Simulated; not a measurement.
Run report: C12H10N2Ti (charge −1), single-point calculation

C12H10N2Ti (TiCp2(CN)2), charge −1, multiplicity 2, computed with UKS wB97M-V/def2-TZVP.

The geometry comes from this level: PBE-D4/def2-SVP.

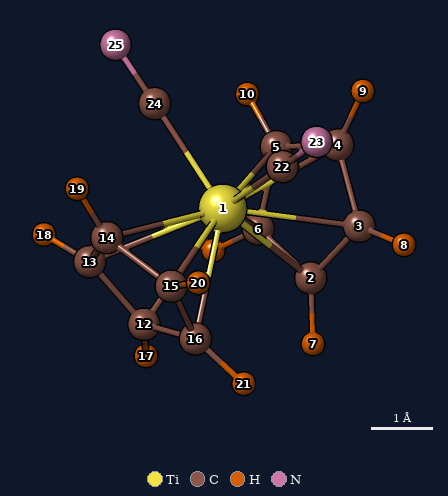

*The input geometry (ball-and-stick view, seen at a tilt; atoms are numbered from 1 in the order of the input). Sticks mark near contacts.*

Bond lengths as drawn: C–C 1.42 to 1.43 Å, C–H 1.09 to 1.10 Å, C–N 1.18 Å and C–Ti 2.10 to 2.39 Å.

The input:
```yaml
crystal:
  periodic: [false, false, false]
  atoms:
    - {symbol: Ti, position_ang: [0.305501, 0.034358, -0.000036]}
    - {symbol: C, position_ang: [-1.529523, 0.281117, 1.460977]}
    - {symbol: C, position_ang: [-0.523980, 1.174164, 1.917024]}
    - {symbol: C, position_ang: [0.599226, 0.397395, 2.337523]}
    - {symbol: C, position_ang: [0.281040, -0.976430, 2.152704]}
    - {symbol: C, position_ang: [-1.026066, -1.052772, 1.585848]}
    - {symbol: H, position_ang: [-2.517834, 0.564234, 1.080469]}
    - {symbol: H, position_ang: [-0.576719, 2.269426, 1.914370]}
    - {symbol: H, position_ang: [1.552796, 0.795832, 2.702681]}
    - {symbol: H, position_ang: [0.933032, -1.824624, 2.385513]}
    - {symbol: H, position_ang: [-1.557389, -1.975109, 1.321927]}
    - {symbol: C, position_ang: [-1.412809, -0.647868, -1.460668]}
    - {symbol: C, position_ang: [-0.218792, -1.256241, -1.930520]}
    - {symbol: C, position_ang: [0.672675, -0.219075, -2.342970]}
    - {symbol: C, position_ang: [0.021875, 1.029772, -2.142377]}
    - {symbol: C, position_ang: [-1.259739, 0.771221, -1.572810]}
    - {symbol: H, position_ang: [-2.297245, -1.173206, -1.081733]}
    - {symbol: H, position_ang: [0.003286, -2.329872, -1.941834]}
    - {symbol: H, position_ang: [1.694983, -0.361981, -2.711834]}
    - {symbol: H, position_ang: [0.441155, 2.016277, -2.365663]}
    - {symbol: H, position_ang: [-2.004348, 1.528509, -1.299732]}
    - {symbol: C, position_ang: [1.530393, 1.735193, -0.001538]}
    - {symbol: N, position_ang: [2.231574, 2.685335, 0.023004]}
    - {symbol: C, position_ang: [1.879403, -1.349532, -0.001016]}
    - {symbol: N, position_ang: [2.777486, -2.116111, -0.029290]}
basis:
  gaussian: {orbitals: def2-TZVP, fitting: {mean_field: def2-universal-jkfit}, initial_orbitals: start.molden}
total_charge: -1
magnetization: {spin_polarized: true, initial_magnetization: 1}
hamiltonian: {xc: {name: wB97M-V}}
scf: {omitted_lower_state_checks: [starts]}
output: {orbitals: {seedname: orbitals}}
```

Launch command:
```bash
dft run in.yaml --threads 2 --pin off --events-out ev --progress --plain --max-ram 32768MiB --backend cuda --devices 0, --max-vram 18GiB
```

Output:
```
Functional definition: wB97M-V
  name "wB97M-V"
  cite "Mardirossian & Head-Gordon, J. Chem. Phys. 144, 214110 (2016) doi:10.1063/1.4952647"
  cite "Becke, J. Chem. Phys. 107, 8554 (1997) doi:10.1063/1.475007"
  cite "Vydrov & Van Voorhis, J. Chem. Phys. 133, 244103 (2010) doi:10.1063/1.3521275"
  # Of w^i u^j: cxij and so on, Table III.
  parameter omega = 0.3/bohr
  parameter cx = 0.15
  parameter cx01 = 1.007
  parameter cx10 = 0.259
  parameter css00 = 0.443
  parameter css04 = -1.437
  parameter css10 = -4.535
  parameter css20 = -3.390
  parameter css43 = 4.278
  parameter cos00 = 1.000
  parameter cos10 = 1.358
  parameter cos20 = 2.924
  parameter cos21 = -8.812
  parameter cos60 = -1.390
  parameter cos61 = 9.142
  parameter b = 6.0
  parameter c = 0.01
  gx(w, u) = 1 - cx + cx01*u + cx10*w
  gss(w, u) = css00 + css04*u^4 + css10*w + css20*w^2 + css43*w^4*u^3
  gos(w, u) = cos00 + cos10*w + (cos20 + cos21*u)*w^2 + (cos60 + cos61*u)*w^6
  exchange = spin_sum(e_x_unif_sr(omega)*gx(b97_w, b97_u_x)) + cx*exact_x_sr(omega) + exact_x_lr(omega)
  correlation = spin_sum(e_c_pw_mod_same_spin*gss(b97_w, b97_u_same))
      + integral(e_c_pw_mod_opposite_spin*gos(b97_w_opposite, b97_u_opposite)) + vv10(b, c)
these checks for a lower state are left out or cut short: starts
1498 factors; integrals over basis functions are off by at most 4.2e-1 eV
1498 factors; integrals over basis functions are off by at most 3.7e-7 eV
mean field evaluation 1: about -38703.6583 eV, gradient 1.2e1 eV
mean field evaluation 2: about -38703.8929 eV, gradient 3.5e-1 eV
mean field evaluation 4: about -38703.9180 eV, gradient 4.2e-3 eV
mean field -38703.91795108 eV, -1422.3427502444 hartree, gradient 1.6e-5 eV, S^2 0.757389; 0 other end points of the search recorded, 0 dependent functions left out
reference -38703.91802192 eV, -1422.3427528476 hartree; 60, 59 occupied and 479, 480 virtual orbitals, 1498 factors
Total energy: -38703.91802192 eV, -1422.3427528476 hartree
Checks for a lower state left out: starts
```

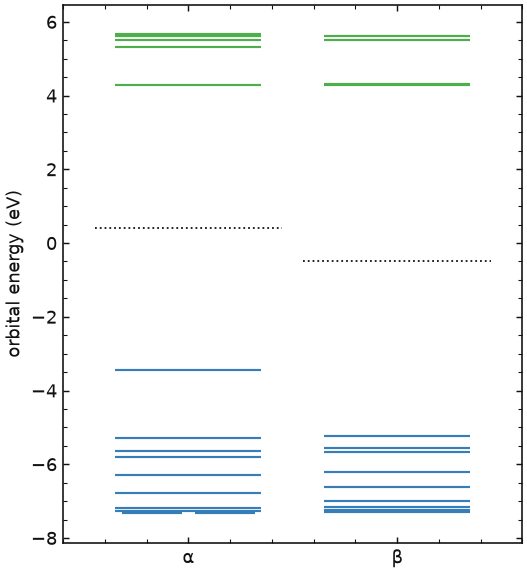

*Orbital energies near the frontier for α and β spins; the dotted line parts filled from empty levels, and levels within 0.02 eV of each other stand side by side.*

α: highest filled −3.44 eV, lowest empty 4.29 eV, 7.73 eV apart; β: highest filled −5.23 eV, lowest empty 4.28 eV, 9.51 eV apart.

Results in brief:

```tsv
quantity	value
outcome	converged
total energy	−38703.9180 eV
⟨S²⟩	0.757
SCF solution under orbital rotations	stable
HOMO (either spin)	−3.44 eV
LUMO (either spin)	4.28 eV
hardware	2 CPU threads and a GPU, shared host
wall time	15 s (CPU time 12 s)
peak memory	1.5 GiB
```

Hardware: one NVIDIA H100 GPU, with 2 threads of AMD EPYC 7R13. The machine and GPU were shared with other jobs. The program was a development build.
